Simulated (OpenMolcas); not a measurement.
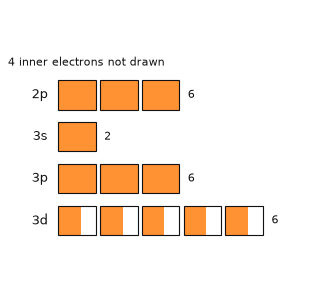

The outer shells of the leading configuration of the lowest level: a box for each of the 2l + 1 orbitals, shaded by the share of the shell that is filled, with the electron count at the right.

## Multiconfigurational calculation for Ni⁴⁺ (part 1 of 2)

System: Ni⁴⁺, among 5 point charges of −1 e at 2.14 Å, trigonal bipyramid (D3h), axial distortion 1.04, whose field is part of the energies.
Method: state-averaged CASSCF, active space 6 electrons in the shell 3d, basis ANO-RCC-VDZP, DKH2 scalar Hamiltonian, spin-orbit coupling by RASSI with atomic mean-field integrals (OpenMolcas).

### Input
```
&GATEWAY
Coord
1

Ni 0.0 0.0 0.0
Basis=ANO-RCC-VDZP
Group=NoSym
NoMove
AngMom=0.0 0.0 0.0
AMFI
XField
5 Angstrom 0
2.140000 0.000000 0.000000 -1.000000
-1.070000 1.853294 0.000000 -1.000000
-1.070000 -1.853294 0.000000 -1.000000
0.000000 0.000000 2.225600 -1.000000
0.000000 0.000000 -2.225600 -1.000000
&SEWARD
&RASSCF
FileOrb=start.orb
Symmetry=1
Spin=5
nActEl=6 0 0
Inactive=9
Ras2=5
CIRoot=5 5 1
SDav=5
CIMx=300
Iter=120 100
PrWF=0.3
OrbListing=Nothing
MaxOrb=0
>>> COPY $Project.JobIph JOB001
&RASSCF
FileOrb=start.orb
Symmetry=1
Spin=3
nActEl=6 0 0
Inactive=9
Ras2=5
CIRoot=45 45 1
SDav=45
CIMx=300
Iter=120 100
PrWF=0.3
OrbListing=Nothing
MaxOrb=0
>>> COPY $Project.JobIph JOB002
&RASSCF
FileOrb=start.orb
Symmetry=1
Spin=1
nActEl=6 0 0
Inactive=9
Ras2=5
CIRoot=50 50 1
SDav=50
CIMx=300
Iter=120 100
PrWF=0.3
OrbListing=Nothing
MaxOrb=0
>>> COPY $Project.JobIph JOB003
&RASSI
NrOfJobIphs=3 5 45 50
1 2 3 4 5
1 2 3 4 5 6 7 8 9 10 11 12 13 14 15 16 17 18 19 20 21 22 23 24 25 26 27
28 29 30 31 32 33 34 35 36 37 38 39 40 41 42 43 44 45
1 2 3 4 5 6 7 8 9 10 11 12 13 14 15 16 17 18 19 20 21 22 23 24 25 26 27
28 29 30 31 32 33 34 35 36 37 38 39 40 41 42 43 44 45 46 47 48 49 50
IphNames
JOB001
JOB002
JOB003
EJob
SpinOrbit
DIPRint=1.0
SOCoupling=1000.0
Subsets=2
Property=9
'ANGMOM' 1 'ANGMOM' 2 'ANGMOM' 3 'MLTPL  1' 1 'MLTPL  1' 2 'MLTPL  1' 3
'AMFI' 1 'AMFI' 2 'AMFI' 3
SOProperty=3
'ANGMOM' 1 'ANGMOM' 2 'ANGMOM' 3
```

The file start.orb holds starting orbitals from an earlier step. A driver script formed the levels outside the program, from RASSI's spin-orbit matrix and the active-space energies, averaged over the components of each term or state.

Hardware: 1 thread of Arm Neoverse V1, 24 GiB of memory available, shared host.

Launched with:
```bash
OMP_NUM_THREADS=1 MOLCAS_MEM=1689 MOLCAS_PROJECT=a pymolcas a.inp > a.log  # once for each step of the input, in one work folder
```

### The program's output (extracts)
```
--- SEWARD ---
Basis set label: NI.ANO-RCC...5S4P2D1F.

      Electronic valence basis set:
      ------------------
      Associated Effective Charge  28.000000 au
      Associated Actual Charge     28.000000 au
      Nuclear Model: Point charge

      Shell  nPrim  nBasis  Cartesian Spherical Contaminant
         s      21       5        X
         p      15       4        X
         d      10       2                 X
         f       6       1                 X
                  Relativistic Douglas-Kroll-Hess integrals:
                    - DKH order of Hamiltonian: 2
                    - DKH order of Properties : 0
                  Atomic mean-field integrals
--- RASSCF ---
Wave function specifications:
      -----------------------------

      Number of closed shell electrons          18
      Number of electrons in active shells       6
      Max number of holes in RAS1 space          0
      Max nr of electrons in RAS3 space          0
      Number of inactive orbitals                9
      Number of active orbitals                  5
      Number of secondary orbitals              20
      Spin quantum number                      2.0
      State symmetry                             1
Orbital specifications:
      -----------------------

      Symmetry species                           1
                                                 a
      Frozen orbitals                            0
      Inactive orbitals                          9
      Active orbitals                            5
      RAS1 orbitals                              0
      RAS2 orbitals                              5
      RAS3 orbitals                              0
      Secondary orbitals                        20
      Deleted orbitals                           0
      Number of basis functions                 34
      Number of CSFs                             5
      Number of root(s) required                 5
      Iter CI   SX   CI       RASSCF       Energy    max ROT     max BLB   max BLB  Level Ln srch  Step   QN
          iter iter root      energy       change     param      element    value   shift minimum  type update
 Nr of preliminary CI iterations:   1
      Total energies have been shifted. Add                -1000.00 au
        1   1    7    0  -518.97342511    0.00E+00  -2.07E-01*  12  25 1  8.62E-01*  0.00   0.00    SX    NO
        2   1    6    0  -519.82447303   -8.51E-01*  3.58E-02    7  20 1  4.08E-01*  0.00   0.00    SX    NO
        3   1    6    0  -519.86054006   -3.61E-02* -3.17E-02    9  22 1 -9.70E-02*  0.00   0.00    SX    NO
        4   1    6    0  -519.86775378   -7.21E-03*  1.69E-02    7  20 1  7.31E-02*  0.00   0.00    SX    NO
        5   1    6    0  -519.86993855   -2.18E-03*  6.23E-03    9  22 1 -4.03E-02*  0.00   0.63    QN   YES
        6   1    5    0  -519.87112603   -1.19E-03*  2.73E-04   13  26 1  1.09E-03*  0.00   1.04    QN   YES
        7   1    3    0  -519.87112767   -1.64E-06*  3.83E-06    7  20 1  5.30E-05   0.00   1.00    QN   YES
        8   1    3    0  -519.87112767   -1.16E-09  -5.37E-07    7  20 1  6.48E-06   0.00   1.14    QN   YES
      Convergence after  8 iterations
        9   1    3    0  -519.87112767   -2.16E-11  -5.37E-07    7  14 1  9.20E-08   0.00   1.14    QN   YES
      Natural orbitals and occupation numbers for root  1
      sym 1:   1.000000   1.000000   1.000000   1.000000   2.000000
      Natural orbitals and occupation numbers for root  2
      sym 1:   2.000000   1.000000   1.000000   1.000000   1.000000
      Natural orbitals and occupation numbers for root  3
      sym 1:   1.000000   1.000000   1.000000   2.000000   1.000000
::    RASSCF root number  1 Total energy:  -1519.87202707
::    RASSCF root number  2 Total energy:  -1519.87202706
::    RASSCF root number  3 Total energy:  -1519.87174646
::    RASSCF root number  4 Total energy:  -1519.87174646
::    RASSCF root number  5 Total energy:  -1519.86809131
--- RASSCF ---
Wave function specifications:
      -----------------------------

      Number of closed shell electrons          18
      Number of electrons in active shells       6
      Max number of holes in RAS1 space          0
      Max nr of electrons in RAS3 space          0
      Number of inactive orbitals                9
      Number of active orbitals                  5
      Number of secondary orbitals              20
      Spin quantum number                      1.0
      State symmetry                             1
Orbital specifications:
      -----------------------

      Symmetry species                           1
                                                 a
      Frozen orbitals                            0
      Inactive orbitals                          9
      Active orbitals                            5
      RAS1 orbitals                              0
      RAS2 orbitals                              5
      RAS3 orbitals                              0
      Secondary orbitals                        20
      Deleted orbitals                           0
      Number of basis functions                 34
      Number of CSFs                            45
      Number of root(s) required                45
      Iter CI   SX   CI       RASSCF       Energy    max ROT     max BLB   max BLB  Level Ln srch  Step   QN
          iter iter root      energy       change     param      element    value   shift minimum  type update
 Nr of preliminary CI iterations:   1
      Total energies have been shifted. Add                -1000.00 au
        1   1    6    0  -519.66752263    0.00E+00   8.91E-03   12  25 1 -2.39E-02*  0.00   0.00    SX    NO
        2   1    6    0  -519.66815645   -6.34E-04* -3.56E-03    9  22 1 -1.87E-02*  0.00   0.00    SX    NO
        3   1    5    0  -519.66827298   -1.17E-04* -2.32E-03    9  22 1  8.82E-03*  0.00   0.00    SX    NO
        4   1    5    0  -519.66831181   -3.88E-05*  1.35E-03    9  22 1 -5.51E-03*  0.00   0.00    SX    NO
        5   1    5    0  -519.66832548   -1.37E-05*  5.03E-04    9  22 1  3.23E-03*  0.00   0.63    QN   YES
        6   1    3    0  -519.66833285   -7.37E-06* -1.04E-06   13  26 1 -4.14E-06   0.00   1.00    QN   YES
        7   1    2    0  -519.66833285   -2.39E-11  -2.71E-08    7  20 1 -2.35E-07   0.00   1.01    QN   YES
      Convergence after  7 iterations
        8   1    2    0  -519.66833285    0.00E+00  -2.71E-08    9  22 1 -3.39E-08   0.00   1.01    QN   YES
      Natural orbitals and occupation numbers for root  1
      sym 1:   1.213376   1.459600   0.654050   1.459600   1.213376
      Natural orbitals and occupation numbers for root  2
      sym 1:   1.240694   1.083602   0.824011   1.596175   1.255517
      Natural orbitals and occupation numbers for root  3
      sym 1:   1.240463   1.596175   0.824019   1.083602   1.255740
::    RASSCF root number  1 Total energy:  -1519.74041855
::    RASSCF root number  2 Total energy:  -1519.73993355
::    RASSCF root number  3 Total energy:  -1519.73993355
::    RASSCF root number  4 Total energy:  -1519.73944104
::    RASSCF root number  5 Total energy:  -1519.73944104
::    RASSCF root number  6 Total energy:  -1519.73889453
::    RASSCF root number  7 Total energy:  -1519.73889453
::    RASSCF root number  8 Total energy:  -1519.73802074
::    RASSCF root number  9 Total energy:  -1519.73801964
::    RASSCF root number 10 Total energy:  -1519.73762294
::    RASSCF root number 11 Total energy:  -1519.73762294
::    RASSCF root number 12 Total energy:  -1519.72426366
::    RASSCF root number 13 Total energy:  -1519.72356910
::    RASSCF root number 14 Total energy:  -1519.72356910
::    RASSCF root number 15 Total energy:  -1519.71935479
::    RASSCF root number 16 Total energy:  -1519.71935241
::    RASSCF root number 17 Total energy:  -1519.71906528
::    RASSCF root number 18 Total energy:  -1519.71906528
::    RASSCF root number 19 Total energy:  -1519.71862081
::    RASSCF root number 20 Total energy:  -1519.71856323
::    RASSCF root number 21 Total energy:  -1519.71856323
::    RASSCF root number 22 Total energy:  -1519.70527995
::    RASSCF root number 23 Total energy:  -1519.70527766
::    RASSCF root number 24 Total energy:  -1519.70468496
::    RASSCF root number 25 Total energy:  -1519.70468495
::    RASSCF root number 26 Total energy:  -1519.70343728
::    RASSCF root number 27 Total energy:  -1519.70343728
::    RASSCF root number 28 Total energy:  -1519.70342661
::    RASSCF root number 29 Total energy:  -1519.70342661
::    RASSCF root number 30 Total energy:  -1519.70307193
--- RASSCF ---
Wave function specifications:
      -----------------------------

      Number of closed shell electrons          18
      Number of electrons in active shells       6
      Max number of holes in RAS1 space          0
      Max nr of electrons in RAS3 space          0
      Number of inactive orbitals                9
      Number of active orbitals                  5
      Number of secondary orbitals              20
      Spin quantum number                      0.0
      State symmetry                             1
Orbital specifications:
      -----------------------

      Symmetry species                           1
                                                 a
      Frozen orbitals                            0
      Inactive orbitals                          9
      Active orbitals                            5
      RAS1 orbitals                              0
      RAS2 orbitals                              5
      RAS3 orbitals                              0
      Secondary orbitals                        20
      Deleted orbitals                           0
      Number of basis functions                 34
      Number of CSFs                            50
      Number of root(s) required                50
      Iter CI   SX   CI       RASSCF       Energy    max ROT     max BLB   max BLB  Level Ln srch  Step   QN
          iter iter root      energy       change     param      element    value   shift minimum  type update
 Nr of preliminary CI iterations:   1
      Total energies have been shifted. Add                -1000.00 au
        1   1    6    0  -519.56734076    0.00E+00  -4.02E-03   12  25 1 -1.10E-02*  0.00   0.00    SX    NO
        2   1    5    0  -519.56749926   -1.59E-04* -1.60E-03    9  22 1 -9.41E-03*  0.00   0.00    SX    NO
        3   1    5    0  -519.56752841   -2.91E-05* -1.05E-03    9  22 1  4.43E-03*  0.00   0.00    SX    NO
        4   1    5    0  -519.56753821   -9.79E-06* -6.09E-04    9  22 1 -2.78E-03*  0.00   0.00    SX    NO
        5   1    5    0  -519.56754166   -3.45E-06* -2.28E-04    9  22 1  1.63E-03*  0.00   0.63    QN   YES
        6   1    2    0  -519.56754354   -1.88E-06*  3.11E-07   12  25 1 -1.17E-06   0.00   1.00    QN   YES
        7   1    2    0  -519.56754354   -1.36E-12  -1.74E-08    9  22 1 -1.63E-07   0.00   2.50    QN   YES
      Convergence after  7 iterations
        8   1    2    0  -519.56754354   -2.27E-13  -1.74E-08    9  22 1 -1.44E-08   0.00   2.50    QN   YES
      Natural orbitals and occupation numbers for root  1
      sym 1:   1.047477   1.688851   0.527001   1.047477   1.689194
      Natural orbitals and occupation numbers for root  2
      sym 1:   1.047477   1.689194   0.527001   1.047478   1.688851
      Natural orbitals and occupation numbers for root  3
      sym 1:   1.398592   1.398593   0.798141   1.202337   1.202337
::    RASSCF root number  1 Total energy:  -1519.67462202
::    RASSCF root number  2 Total energy:  -1519.67462202
::    RASSCF root number  3 Total energy:  -1519.67410699
::    RASSCF root number  4 Total energy:  -1519.67410573
::    RASSCF root number  5 Total energy:  -1519.67335787
::    RASSCF root number  6 Total energy:  -1519.67335787
::    RASSCF root number  7 Total energy:  -1519.67326514
::    RASSCF root number  8 Total energy:  -1519.67326514
::    RASSCF root number  9 Total energy:  -1519.67276733
::    RASSCF root number 10 Total energy:  -1519.67276733
::    RASSCF root number 11 Total energy:  -1519.67266444
::    RASSCF root number 12 Total energy:  -1519.67009215
::    RASSCF root number 13 Total energy:  -1519.67009215
::    RASSCF root number 14 Total energy:  -1519.66348211
::    RASSCF root number 15 Total energy:  -1519.66348211
::    RASSCF root number 16 Total energy:  -1519.66283685
::    RASSCF root number 17 Total energy:  -1519.66226834
::    RASSCF root number 18 Total energy:  -1519.66226834
::    RASSCF root number 19 Total energy:  -1519.66106720
::    RASSCF root number 20 Total energy:  -1519.66106720
::    RASSCF root number 21 Total energy:  -1519.66050698
::    RASSCF root number 22 Total energy:  -1519.66050534
::    RASSCF root number 23 Total energy:  -1519.62754289
::    RASSCF root number 24 Total energy:  -1519.61183642
::    RASSCF root number 25 Total energy:  -1519.61183642
::    RASSCF root number 26 Total energy:  -1519.60936021
::    RASSCF root number 27 Total energy:  -1519.60936021
::    RASSCF root number 28 Total energy:  -1519.60930952
::    RASSCF root number 29 Total energy:  -1519.57012310
::    RASSCF root number 30 Total energy:  -1519.56998051
```

(Continued in part 2.) Outcome of the run: converged.

Cost: the OpenMolcas run behind this needed 25 s of wall time on one thread of Arm Neoverse V1. The machine was shared with other jobs, which can slow a run.
